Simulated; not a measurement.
## Single-point calculation, with input and output: W₄S₈F

W₄S₈F (slab, 13 atoms in the cell), computed with DFT PBE+D3(BJ), scalar-relativistic, plane waves, PAW, spin-polarised.

The structure derives from a Materials Project entry. It belongs to a series of runs on one base structure; here: F at a bridge S-S site, density for the difference. Figures and captions count atoms from 1; the log counts them from 0 in places.

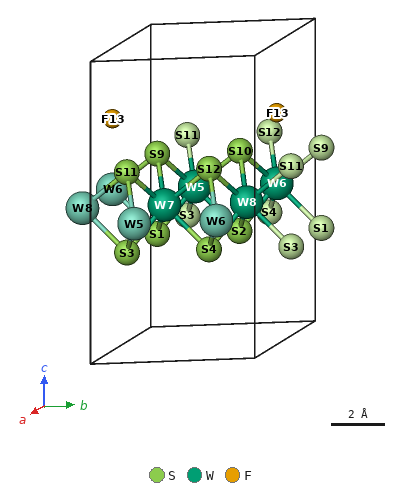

Figure 1. The input geometry (ball-and-stick view of the cell of the calculation, with the vacuum cut short, seen slightly off an axis; neighbours outside the cell are drawn fainter; atoms are numbered from 1 in the order of the input). An atom can appear more than once, as a periodic image.

Input:
```yaml
crystal:
  lattice:
    - [6.3185046585, 5.7e-09, 0.0]
    - [-3.1592523342, 5.4719855453, 0.0]
    - [0.0, 0.0, 20.572112507]
  atoms:
    - { symbol: S, position: [0.3375151523, 0.1624848477, 0.4083455372] }
    - { symbol: S, position: [0.337506651, 0.6632770882, 0.4083027705] }
    - { symbol: S, position: [0.8367229118, 0.162493349, 0.4083027705] }
    - { symbol: S, position: [0.8378856106, 0.6621143894, 0.4086959564] }
    - { symbol: W, position: [0.1709738235, 0.3290261765, 0.4849526125] }
    - { symbol: W, position: [0.1708616696, 0.8294899741, 0.4853011843] }
    - { symbol: W, position: [0.6705100259, 0.3291383304, 0.4853011843] }
    - { symbol: W, position: [0.6703552588, 0.8296447412, 0.484927042] }
    - { symbol: S, position: [0.3372236956, 0.1627763044, 0.5612973318] }
    - { symbol: S, position: [0.3403287777, 0.667320183, 0.5611662063] }
    - { symbol: S, position: [0.832679817, 0.1596712223, 0.5611662063] }
    - { symbol: S, position: [0.8372911316, 0.6627088684, 0.5621780383] }
    - { symbol: F, position: [0.536812141, 0.963187859, 0.6443828553], spin: 0.29 }
basis:
  ecutwfc: 600.0
  fft_grid_basis: typed
kpoints:
  mp_grid: { grid: [6, 6, 1] }
hamiltonian:
  xc: pbe
  dispersion: d3bj
  pseudopotentials: { kind: paw }
scf:
  occupations: { method: gaussian, width: 0.05 }
output:
  forces: true
  eigenvalues: true
  populations: true
  write_density: true
  volumetric_format: npy
  bader: true
efield:
  axis: 3
  dipole_correction: true
  ramp_width: 0.04
magnetization:
  spin_polarized: true
checkpoint:
  read: start.run
  write: ck
  compress: false
  write_wavefunctions: false
  write_every: 100000
```

Command:
```bash
dft run input.yaml --threads 4 --pin off --max-ram 8847MiB --backend cpu --events-out ev --progress --plain --runs-dir out
```

Log:
```
Warning: checkpoint.read: spin seed differs: saved 873d8b6c9f01…, current 9ea06baa5efc…; the loaded state replaces the seed-built initial guess (but the starting_ns of a DFT+U solve that opens without the state's occupation matrices), so the run may converge into the producing seed's basin, or, where the symmetry group that follows from this deck's starting moments and starting_ns does not hold the saved magnetisation, lose that magnetisation at its first build. Where atoms have moved since the state was saved, this difference can also decide whether moments are moved with them. A self-consistent run of this deck without the state starts from its starting moments and, under a DFT+U term, its starting_ns
Engine: dft, aarch64-unknown-linux-gnu
Pseudopotentials: kind: paw
Pseudopotential: S, paw, valence charge 6, recommended cutoff 420 eV (normal), S.paw
Pseudopotential: W, paw, valence charge 14, recommended cutoff 420 eV (normal), W.paw
Pseudopotential: F, paw, valence charge 7, recommended cutoff 420 eV (normal), F.paw
Functional definition: PBE
  parameter kappa = 0.804
  parameter beta = 0.06672455060314922
  exchange = pbe_x(kappa = kappa, mu = beta*pi^2/3)
  correlation = pbe_c(beta = beta)
Crystal: 13 atoms, lattice volume = 711.276 Å³
Basis set: ecut = 600 eV, 23747 PW (Γ), exchange–correlation on 108×108×360 points (8 copies of the dense FFT grid, shifted against one another)
Bands: 69, of which v1, the nominal top of the filled ones, is band 56 counted from 1 (55 counted from 0)
Symmetry: 2 space group operations
k-points: 13 of 36 (time reversal used)
Non-local potential: S, projectors of the file, l = 0: 2, l = 1: 2, l = 2: 2
Non-local potential: W, projectors of the file, l = 0: 3, l = 1: 2, l = 2: 2, l = 3: 1
Non-local potential: F, projectors of the file, l = 0: 2, l = 1: 2, l = 2: 1
PAW form: soft (Blöchl's): semilocal exchange-correlation on the pseudo side does not see the compensation charge
PAW one-centre angular grid: S, 110 points (default); XC on 64 Gauss nodes
PAW one-centre angular grid: W, 590 points (default); XC on 64 Gauss nodes
PAW one-centre angular grid: F, 110 points (default); XC on 64 Gauss nodes
Initial density: read from a saved state, or passed on in memory by an earlier SCF of this step, an earlier step, the calling program or the single point that the run made first
Starting moments: Σ|m| = 0.29 μB on 1 of 13 sites; this step starts from the density that it was given
Initial wavefunctions: pseudopotential atomic-orbital guess
Functional: x = pbe(κ = 0.804, μ = 0.2195149727645171), c = pbe(β = 0.06672455060314922)
iter 1 solved again at ethr=3.07e-7 eV; its pass at ethr=3.10e-3 eV (dr2=3.41e-4 eV) is discarded
SCF iter   1: F=—  HF=-49575.125172 eV  |F-HF|=—  |Δ(HF+E_count)|=         —  Δρ=1.40e-6 (↑4.69e-7 ↓1.40e-6)  dr2=1.27e-8  dr2_m=2.78e-9  M=0.648 μB ∫|m|=0.680 μB  β_m=1.20  ethr=3.07e-7  p=-0.379 e·Å  D=-9.65e-2 V/Å  ΔV_dip=1.98 eV  dr2_dipole=7.67e-11  V_vac-E_F(+/−)=7.62/5.63 eV  ⟨swp⟩=4.8  Hψ=15069  notcnv=0
efield: sawtooth ramp at fractional position 0.9800 (handed on by an earlier solve), width 0.0400; the density the first Hamiltonian is built on has a dipole p = -0.379 e·Å; the dipole correction subtracts the counter field D = -9.65e-2 V/Å, which shifts the + side's vacuum level by +1.98 eV against the − side's; the planar-averaged density in the ramp window peaks in size at 1.2e-7 e/Å³
eigensolver tolerance schedule: the retry pair's looser diagonalisation over-reported the residual by 26907.69 of it (diagonalisation noise at an unbounded share of the residual, at the tolerance the schedule requests for it); recorded, not acted on — ethr = c·dr2/N_el stays at c = 1.0e-1
preconditioner: auto → LDOS  [metal: Δε(μ)=0.022 eV  Ē_g=8.499 eV  σ=0.050 eV  W_gap=0.24  n_scr=84 (ndim 8)  ℏωp=12.4 eV  f_vac=0.660  D(μ)=7.28/eV (n_scr^D=38)]
spin=Collinear: LDOS preconditioning applied to the charge; magnetization (m = ρ↑ − ρ↓) channel mixes plain (no charge-response kernel on spin).
SCF iter   2: F=—  HF=-49575.125015 eV  |F-HF|=—  |Δ(HF+E_count)|=   1.57e-4  Δρ=6.07e-7 (↑6.07e-7 ↓2.51e-7)  dr2=4.36e-9  dr2_m=5.56e-10  M=0.648 μB ∫|m|=0.680 μB  β_m=0.27  ethr=1.14e-11  p=-0.379 e·Å  D=-9.65e-2 V/Å  ΔV_dip=1.98 eV  dr2_dipole=5.95e-11  V_vac-E_F(+/−)=7.62/5.63 eV  ⟨swp⟩=14.2  Hψ=11248  notcnv=0
density mixer auto → msr1: a metal under ldos (density of states about μ 0.69 of a free-electron gas's, 84 screened modes)
SCF iter   3: F=-49575.125015 eV  HF=-49575.125015 eV  |F-HF|=3.58e-9  |Δ(HF+E_count)|=  7.42e-10  Δρ=3.97e-7 (↑3.97e-7 ↓1.75e-7)  dr2=1.55e-9  dr2_m=3.09e-10  M=0.648 μB ∫|m|=0.680 μB  ethr=3.93e-12  p=-0.379 e·Å  D=-9.65e-2 V/Å  ΔV_dip=1.98 eV  dr2_dipole=2.32e-11  V_vac-E_F(+/−)=7.62/5.63 eV  ⟨swp⟩=1.5  Hψ=3950  notcnv=0
SCF 1 converged in 3 iterations: F = -49575.125015 eV  dr2 = 1.55e-9
  greatest PAW one-centre occupation: 1.000 electrons in one spin orbital (limit 2), on the W atom at site 6 (counted from 0), in its partial waves of l = 0
SCF converged after 3 iterations
Magnetization: 0.6481 μB (55.8240 up, 55.1760 down)
Absolute magnetization: 0.6799 μB (∫|ρ↑−ρ↓|, with the PAW one-centre terms)
Spin contamination: 0.0113 ħ² per cell (⟨S²⟩ above its minimum at these occupations)
Per-site moments (μB) at R_I (Å): [(0.0033519037761824953, 0.9939140928120138), (0.00018691268915333928, 0.9936100326282207), (0.00018691268915336858, 0.9936100326282207), (0.0072418752102561025, 0.9937245333893704), (0.07201218151810586, 0.9914629698782473), (0.01630126983676791, 0.9873761634992608), (0.016301269836767936, 0.987376163499261), (0.010443287944961268, 0.9866810779940105), (0.015181895490417808, 0.9908802101988489), (0.05237503076625859, 0.980150373285179), (0.05237503076625863, 0.9801503732851795), (0.0078087361000950505, 0.9962450088703017), (0.26091048047971716, 0.980150373285179)]
Free energy (F): -49575.125015 eV
Harris-Foulkes:  -49575.125015 eV  (|F-HF|=3.58e-9)
Internal energy: -49575.115915 eV  (E = F + TS)
E sigma→0 (E₀):  -49575.120465 eV
Entropy (-TS):   -0.009100 eV (-0.700 meV/atom)
Fermi energy:    -1.240836 eV
Dipole field:    D = -0.096454 V/Å  (p = -0.379139 e·Å, saw-weighted, corrected)
Work function:   Φ+ = 7.6157 eV   Φ− = 5.6314 eV
Levels:          The Fermi level and band energies are counted from a zero that moves with the ramp; work functions are not
--- Per-component energies (eV) ---
  E_band       = -2082.538154
  E_kinetic    = 2867.433106
  E_local      = -70480.383082  (includes V_loc(G=0)·N_el)
  E_nonlocal   = 303.462799
  E_hartree    = 33796.608178
  E_xc         = -1926.603311
  E_vxc        = -1759.893179  (∫ρ·V_xc dr)
  E_paw        = -39252.087577  (= ΣΔE_a)
  E_vpaw       = -605.323979  (= ΣTr[D̂ρ^β])
  E_aug_tail   = 0.000334  (compensation charges beyond the density's cutoff)
  E_efield     = 0.018285  (sawtooth field / dipole correction)
  E_vefield    = -1.046530  (∫n·V_field dr)
  E_ewald      = 25120.263179
  E_disp       = -3.827826  (pairwise vdW)
  E_smearing   = -0.009100  (= −TS)
  E_closure    = -0.000000  (closes the sum)
  Σ components = -49575.125015   (vs F -49575.125015, Δ=0.00e0)
--- Forces (eV/Å), atoms counted from 1 ---
  atom   1  S     -0.00238231     0.00137543     0.00229687
  atom   2  S     -0.00259660    -0.00241214     0.00202552
  atom   3  S      0.00079067     0.00345479     0.00202552
  atom   4  S      0.00417444    -0.00241011    -0.00460083
  atom   5  W      0.00088645    -0.00051179     0.00752568
  atom   6  W      0.00595010     0.00112797     0.00222378
  atom   7  W      0.00199820    -0.00571692     0.00222378
  atom   8  W     -0.00878991     0.00507485     0.01218455
  atom   9  S     -0.01265006     0.00730352    -0.00516958
  atom  10  S      0.00591676    -0.01573410    -0.02388691
  atom  11  S      0.01658451     0.00274299    -0.02388691
  atom  12  S      0.00001305    -0.00000753    -0.00256309
  atom  13  F     -0.00989585     0.00571337     0.02961890
  max |Σ_I F_I| component: 1.73e-5 eV/Å
--- Band table (eV; the first three rows and the last of 26) ---
  k-point 0 ↑: bands = ["-75.2332", "-75.2216", "-75.2008", "-75.1701", "-39.7104", "-39.6986", "-39.6748", "-39.5311", "-39.4699", "-39.4687", "-39.4490", "-39.4338", "-39.4181", "-39.4137", "-39.3391", "-39.3096", "-21.4190", "-16.0747", "-14.4116", "-13.9266", "-13.9065", "-13.8920", "-13.6891", "-13.6662", "-13.6441", "-7.8337", "-7.7918", "-7.7890", "-7.6410", "-6.5052", "-6.4822", "-6.4732", "-5.8451", "-5.7670", "-5.6695", "-4.6962", "-4.6856", "-4.6855", "-4.1166", "-4.0964", "-3.8505", "-3.7461", "-3.4548", "-3.3626", "-2.8922", "-2.8583", "-2.7065", "-2.6698", "-2.4739", "-2.4286", "-2.3668", "-2.3050", "-2.0879", "-1.9095", "-1.6603", "-1.1829", "1.6464", "1.6674", "1.6746", "1.6874", "1.6939", "1.8371", "1.8717", "2.0988", "2.1098", "2.1749", "2.8455", "2.8880", "2.9308"]
  k-point 1 ↑: bands = ["-75.2323", "-75.2222", "-75.2009", "-75.1703", "-39.6934", "-39.6850", "-39.6573", "-39.5268", "-39.4724", "-39.4696", "-39.4502", "-39.4446", "-39.4289", "-39.4147", "-39.3516", "-39.3253", "-21.4189", "-15.9583", "-14.3704", "-14.1042", "-13.9224", "-13.9048", "-13.7331", "-13.6623", "-13.6532", "-7.6669", "-7.6338", "-7.5859", "-7.5033", "-6.5194", "-6.4969", "-6.3190", "-5.8144", "-5.7216", "-5.6307", "-4.7604", "-4.7117", "-4.5971", "-4.4101", "-3.9901", "-3.9178", "-3.8119", "-3.5379", "-3.4074", "-3.1934", "-3.1412", "-3.0359", "-2.7495", "-2.6244", "-2.5570", "-2.3466", "-2.2042", "-2.0372", "-1.8012", "-1.7226", "-1.2272", "1.5137", "1.5383", "1.5765", "1.5944", "1.6588", "1.7147", "1.8504", "1.9273", "2.0858", "2.1358", "2.8036", "2.9652", "3.0181"]
  k-point 2 ↑: bands = ["-75.2300", "-75.2241", "-75.2010", "-75.1707", "-39.6587", "-39.6495", "-39.6042", "-39.5151", "-39.4830", "-39.4776", "-39.4709", "-39.4640", "-39.4518", "-39.4095", "-39.3926", "-39.3481", "-21.4185", "-15.6265", "-14.5747", "-14.2535", "-13.9442", "-13.9229", "-13.8750", "-13.6512", "-13.6435", "-7.2789", "-7.2542", "-7.1364", "-7.0783", "-6.5698", "-6.5364", "-5.8671", "-5.8268", "-5.5984", "-5.5304", "-5.1140", "-4.8920", "-4.7747", "-4.4943", "-4.3431", "-4.1663", "-4.0686", "-3.7100", "-3.6497", "-3.4727", "-3.3750", "-3.2588", "-2.8692", "-2.7751", "-2.5850", "-2.3885", "-2.1872", "-2.0349", "-1.8180", "-1.7576", "-1.4237", "1.1607", "1.3194", "1.3295", "1.3880", "1.4359", "1.5125", "1.6850", "2.0989", "2.1291", "2.4025", "2.4637", "2.4858", "2.7504"]
  k-point 12 ↓: bands = ["-75.2211", "-75.2118", "-75.1960", "-75.1276", "-39.6366", "-39.5786", "-39.5228", "-39.4984", "-39.4929", "-39.4902", "-39.4586", "-39.4569", "-39.4212", "-39.3941", "-39.3875", "-39.3087", "-20.9636", "-15.1199", "-15.0981", "-14.0630", "-14.0408", "-13.9288", "-13.9172", "-13.6283", "-13.6064", "-7.0060", "-6.9931", "-6.7502", "-6.7293", "-6.5748", "-6.5499", "-5.7442", "-5.7306", "-5.4702", "-5.3678", "-5.1756", "-5.1109", "-4.9044", "-4.8325", "-4.6165", "-4.5633", "-3.9459", "-3.9043", "-3.4085", "-3.2949", "-3.2144", "-3.1997", "-3.0791", "-2.8870", "-2.3266", "-2.1444", "-2.1225", "-1.9432", "-1.9296", "-1.5818", "-1.3144", "1.1381", "1.1652", "1.2698", "1.3105", "1.3354", "1.4578", "2.0276", "2.0505", "2.1229", "2.1638", "2.2463", "2.5859", "2.9128"]
--- Löwdin populations: 13 sites ---
  site symbol       q [e]    m [muB]
     0      S      6.1153     0.0046
     1      S      6.1180    -0.0003
     2      S      6.1180    -0.0003
     3      S      6.1173     0.0088
     4      W     13.5402     0.1122
     5      W     13.5281     0.0248
     6      W     13.5281     0.0248
     7      W     13.5283     0.0166
     8      S      5.9946     0.0252
     9      S      5.9133     0.0736
    10      S      5.9133     0.0736
    11      S      6.0608     0.0079
    12      F      7.4850     0.2716
  spilling = 0.009367 (of n_electrons = 111.000000)
--- Bader charges: 13 sites ---
  site symbol  charge [e]  shift [e]    m [muB]
     0      S     -0.6835     0.0025     0.0075
     1      S     -0.6876     0.0025     0.0027
     2      S     -0.6876     0.0025     0.0027
     3      S     -0.6921     0.0025     0.0116
     4      W      1.3592     0.0048     0.1071
     5      W      1.3866     0.0050     0.0249
     6      W      1.3866     0.0050     0.0249
     7      W      1.3860     0.0050     0.0162
     8      S     -0.5881     0.0026     0.0259
     9      S     -0.5118     0.0025     0.0724
    10      S     -0.5119     0.0025     0.0724
    11      S     -0.6288     0.0024     0.0109
    12      F     -0.5270     0.0000     0.2689
  estimated error of the sums over rays = 3.9e-4 e
```

File populations.tsv:
```
# site	symbol	l	j	q_up	q_dn
# orbitals = lowdin
# n_electrons = 111.000000
# spilling = 0.009367
0	S	0_3S	-	0.891429	0.890094
0	S	1_3P	-	2.168535	2.165238
1	S	0_3S	-	0.891124	0.890501
1	S	1_3P	-	2.167732	2.168637
2	S	0_3S	-	0.891124	0.890501
2	S	1_3P	-	2.167732	2.168637
3	S	0_3S	-	0.890174	0.889794
3	S	1_3P	-	2.172841	2.164466
4	W	0_5S	-	0.988388	0.988305
4	W	0_6S	-	0.309631	0.306497
4	W	1_5P	-	2.997821	2.997124
4	W	2_5D	-	2.530366	2.422078
5	W	0_5S	-	0.988312	0.988246
5	W	0_6S	-	0.303455	0.303139
5	W	1_5P	-	2.997961	2.997892
5	W	2_5D	-	2.486730	2.462347
6	W	0_5S	-	0.988312	0.988246
6	W	0_6S	-	0.303455	0.303139
6	W	1_5P	-	2.997961	2.997892
6	W	2_5D	-	2.486730	2.462347
7	W	0_5S	-	0.988281	0.988186
7	W	0_6S	-	0.303095	0.303144
7	W	1_5P	-	2.997955	2.997901
7	W	2_5D	-	2.483126	2.466612
8	S	0_3S	-	0.894180	0.893646
8	S	1_3P	-	2.115768	2.091054
9	S	0_3S	-	0.898189	0.888228
9	S	1_3P	-	2.095257	2.031590
10	S	0_3S	-	0.898189	0.888228
10	S	1_3P	-	2.095257	2.031590
11	S	0_3S	-	0.894649	0.894351
11	S	1_3P	-	2.139696	2.132141
12	F	0_2S	-	0.994201	0.993134
12	F	1_2P	-	2.884100	2.613543
```

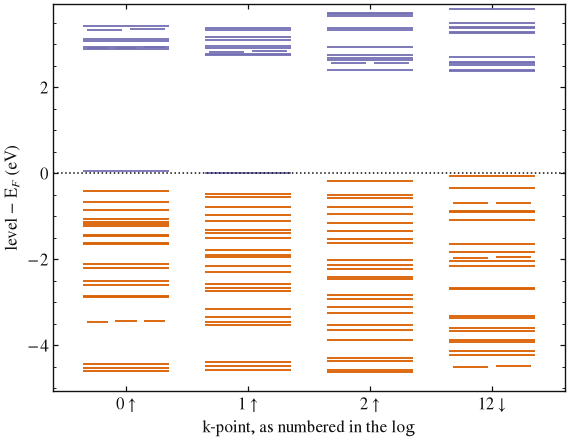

Figure 2. Kohn–Sham levels near the Fermi level (dotted) at the few k-points that the log prints; levels within 0.02 eV of each other stand side by side. The system is metallic on the full mesh.

Key numbers:

```json
{"quantity": "outcome", "value": "converged"}
{"quantity": "electrons treated", "value": "111"}
{"quantity": "free energy", "value": "−49575.1250 eV"}
{"quantity": "work function, top face", "value": "7.62 eV"}
{"quantity": "work function, bottom face", "value": "5.63 eV"}
{"quantity": "Fermi energy", "value": "−1.241 eV"}
{"quantity": "gap on the k-point mesh", "value": "none (metallic)"}
{"quantity": "net moment of the cell", "value": "0.65 μB"}
{"quantity": "integrated absolute moment", "value": "0.68 μB"}
{"quantity": "work function (upper face)", "value": "7.62 eV"}
{"quantity": "largest force (length of the vector)", "value": "0.032 eV/Å"}
{"quantity": "hardware", "value": "4 threads of Arm Neoverse N1, 98 GiB of memory available, shared host"}
{"quantity": "wall time", "value": "2.9 min (CPU time 11 min)"}
{"quantity": "peak memory", "value": "3 GiB"}
```

Warnings of the run: the state was not tested for a lower one. Spin–orbit coupling is left out, which matters for W.
